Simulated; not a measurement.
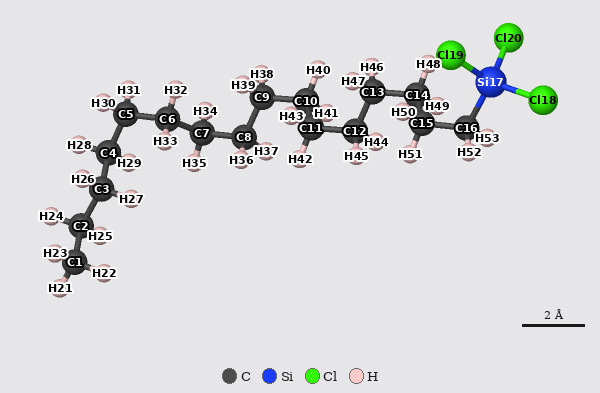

**Figure 1.** The input geometry (ball-and-stick view, seen at a tilt; atoms are numbered from 1 in the order of the input).

# Single-point calculation, with input and output: C16H33Cl3Si

The run: single-point calculation of C16H33Cl3Si. Method and program: RKS PBE-D4/def2-SVP.

The geometry comes from this level: PBE-D4/def2-SVP.

### The input
```yaml
crystal:
  periodic: [false, false, false]
  atoms:
    - {symbol: C, position_ang: [-7.325671, 0.689798, 2.121537]}
    - {symbol: C, position_ang: [-7.155914, 0.079215, 0.728888]}
    - {symbol: C, position_ang: [-5.930727, 0.605143, -0.027068]}
    - {symbol: C, position_ang: [-5.749560, -0.013496, -1.417294]}
    - {symbol: C, position_ang: [-4.591389, 0.574606, -2.238766]}
    - {symbol: C, position_ang: [-3.194473, 0.458648, -1.608034]}
    - {symbol: C, position_ang: [-2.735072, -0.979761, -1.340003]}
    - {symbol: C, position_ang: [-1.331412, -1.100077, -0.729187]}
    - {symbol: C, position_ang: [-0.190854, -0.633347, -1.644642]}
    - {symbol: C, position_ang: [1.218587, -0.926208, -1.110119]}
    - {symbol: C, position_ang: [1.582782, -0.173148, 0.176303]}
    - {symbol: C, position_ang: [2.993339, -0.462225, 0.711046]}
    - {symbol: C, position_ang: [4.133755, 0.073825, -0.165031]}
    - {symbol: C, position_ang: [5.543983, -0.227900, 0.362020]}
    - {symbol: C, position_ang: [5.892614, 0.485319, 1.674454]}
    - {symbol: C, position_ang: [7.284649, 0.148998, 2.237342]}
    - {symbol: Si, position_ang: [8.766633, 0.787351, 1.283110]}
    - {symbol: Cl, position_ang: [10.454470, 0.675175, 2.480246]}
    - {symbol: Cl, position_ang: [8.467518, 2.767870, 0.745859]}
    - {symbol: Cl, position_ang: [9.157576, -0.291211, -0.445059]}
    - {symbol: H, position_ang: [-8.220231, 0.290580, 2.641929]}
    - {symbol: H, position_ang: [-6.444091, 0.480082, 2.763879]}
    - {symbol: H, position_ang: [-7.435938, 1.793673, 2.066877]}
    - {symbol: H, position_ang: [-8.069065, 0.271697, 0.121561]}
    - {symbol: H, position_ang: [-7.083207, -1.028754, 0.812239]}
    - {symbol: H, position_ang: [-6.005764, 1.713167, -0.124180]}
    - {symbol: H, position_ang: [-5.022371, 0.422358, 0.590492]}
    - {symbol: H, position_ang: [-6.692411, 0.116248, -1.993925]}
    - {symbol: H, position_ang: [-5.621556, -1.114532, -1.312267]}
    - {symbol: H, position_ang: [-4.803364, 1.649189, -2.436637]}
    - {symbol: H, position_ang: [-4.575547, 0.082615, -3.237136]}
    - {symbol: H, position_ang: [-2.467590, 0.961348, -2.281945]}
    - {symbol: H, position_ang: [-3.158371, 1.033887, -0.654961]}
    - {symbol: H, position_ang: [-2.773542, -1.558965, -2.291904]}
    - {symbol: H, position_ang: [-3.459481, -1.476625, -0.658408]}
    - {symbol: H, position_ang: [-1.306855, -0.532009, 0.227962]}
    - {symbol: H, position_ang: [-1.149043, -2.162846, -0.451874]}
    - {symbol: H, position_ang: [-0.309005, -1.125908, -2.635962]}
    - {symbol: H, position_ang: [-0.282493, 0.458792, -1.839583]}
    - {symbol: H, position_ang: [1.956737, -0.682311, -1.904751]}
    - {symbol: H, position_ang: [1.321963, -2.021432, -0.929053]}
    - {symbol: H, position_ang: [0.846181, -0.425332, 0.969206]}
    - {symbol: H, position_ang: [1.472558, 0.922458, 0.002278]}
    - {symbol: H, position_ang: [3.118591, -1.562632, 0.838302]}
    - {symbol: H, position_ang: [3.077901, -0.031415, 1.732388]}
    - {symbol: H, position_ang: [4.044963, -0.350176, -1.188249]}
    - {symbol: H, position_ang: [4.014662, 1.175307, -0.285715]}
    - {symbol: H, position_ang: [6.286515, 0.049350, -0.416710]}
    - {symbol: H, position_ang: [5.658906, -1.327526, 0.501813]}
    - {symbol: H, position_ang: [5.812835, 1.585283, 1.527727]}
    - {symbol: H, position_ang: [5.140704, 0.228799, 2.451393]}
    - {symbol: H, position_ang: [7.411874, 0.576931, 3.255988]}
    - {symbol: H, position_ang: [7.424691, -0.949875, 2.343617]}
basis:
  gaussian: {orbitals: def2-SVP, fitting: {mean_field: def2-universal-jkfit}, initial_orbitals: start.molden}
hamiltonian: {xc: pbe, dispersion: d4}
scf: {omitted_lower_state_checks: [starts]}
output: {orbitals: {seedname: orbitals}}
```

Machine: 2 CPU threads and a GPU, shared host.

Launch command:
```bash
dft run in.yaml --threads 2 --pin off --events-out ev --progress --plain --max-ram 22528MiB --backend cuda --devices 0, --max-vram 18GiB
```

### What the program printed
```
Functional definition: PBE
  name "PBE"
  cite "Perdew, Burke & Ernzerhof, Phys. Rev. Lett. 77, 3865 (1996) doi:10.1103/PhysRevLett.77.3865"
  parent pbe
  parameter kappa = 0.804
  parameter beta = 0.06672455060314922
  exchange = pbe_x(kappa = kappa, mu = beta*pi^2/3)
  correlation = pbe_c(beta = beta)
these checks for a lower state are left out or cut short: starts
2306 factors; integrals over basis functions are off by at most 2.5e-1 eV
mean field evaluation 1: about -62511.1502 eV, gradient 1.6e1 eV
mean field evaluation 2: about -62511.7849 eV, gradient 4.8e-1 eV
mean field evaluation 4: about -62511.7872 eV, gradient 9.5e-4 eV
mean field -62511.78717838 eV, -2297.2658067943 hartree, gradient 1.5e-5 eV, S^2 0.000000; 0 other end points of the search recorded, 0 dependent functions left out
reference -62511.78725740 eV, -2297.2658096982 hartree; 97, 97 occupied and 364, 364 virtual orbitals, 2306 factors
Total energy: -62513.29965931 eV, -2297.3213894433 hartree
Checks for a lower state left out: starts
```

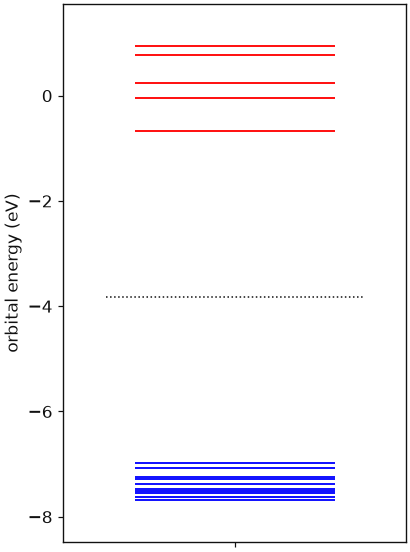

**Figure 2.** Orbital energies near the frontier; the dotted line parts filled from empty levels, and levels within 0.02 eV of each other stand side by side. Highest filled −6.98 eV, lowest empty −0.67 eV, 6.31 eV apart.

### Key numbers

```json
{"quantity": "outcome", "value": "converged"}
{"quantity": "total energy", "value": "−62513.2997 eV"}
{"quantity": "mean-field energy", "value": "−62511.7873 eV"}
{"quantity": "dispersion energy", "value": "−1.5124 eV"}
{"quantity": "SCF solution under orbital rotations", "value": "stable"}
{"quantity": "HOMO", "value": "−6.98 eV"}
{"quantity": "LUMO", "value": "−0.67 eV"}
{"quantity": "wall time", "value": "4.6 s (CPU time 4.9 s)"}
{"quantity": "peak memory", "value": "0.88 GiB"}
```

Hardware used: one NVIDIA H100 GPU, with 2 threads of AMD EPYC 7R13. The machine and GPU were shared, and the program was a development build.
